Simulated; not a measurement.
# Electron–phonon coupling in Al

Aluminum (Al, space group Fm3̄m, No. 225), a = 4.044 Å. Computed with PBE: phonons by linear response on 8 × 8 × 8 wavevectors and couplings interpolated to a 44 × 44 × 44 mesh, at the computed lattice constants.

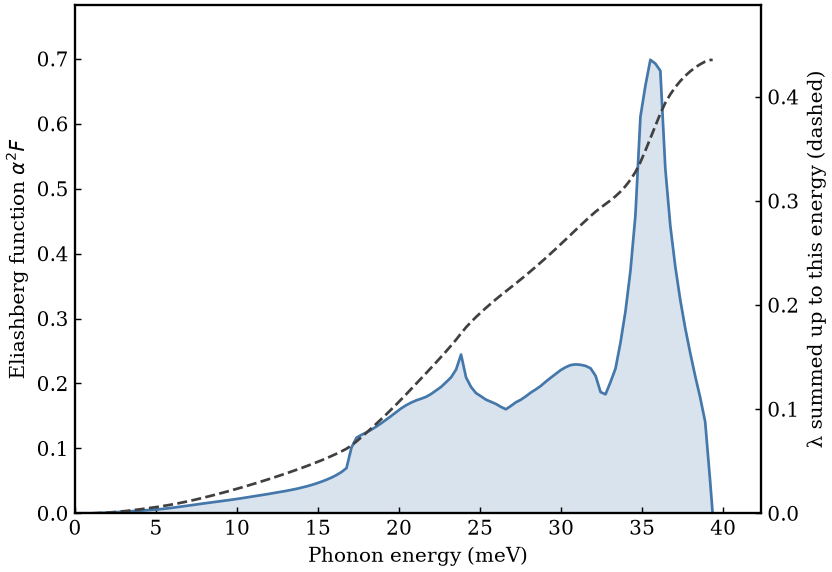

α²F counts the phonons at each energy, weighted by how strongly they scatter electrons at the Fermi level; λ is twice the integral of α²F(ω)/ω. The dashed line ends at λ = 0.44. Phonons under 27.0 meV supply half of it. The logarithmic mean of the phonon energies, weighted by the coupling, is 24.1 meV. With μ* = 0.1 for the Coulomb repulsion the Allen–Dynes formula turns these numbers into a superconducting transition near 2 K, an estimate that depends strongly on λ and μ*. The measured transition lies at 1.18 K. Halving the mesh of the coupling within this run changes λ by 4 %, so it is settled no better than that.

Run time: 4.4 min on 1 × NVIDIA GB200 (shared by up to 2 runs) with 16 threads of Arm Neoverse V2, shared host (DFPT phonons and electron-phonon coupling, PBE, Al, 1 atom, k-mesh 24×24×24, cutoff 420 eV, q-mesh 8×8×8, dense mesh 44×44×44).
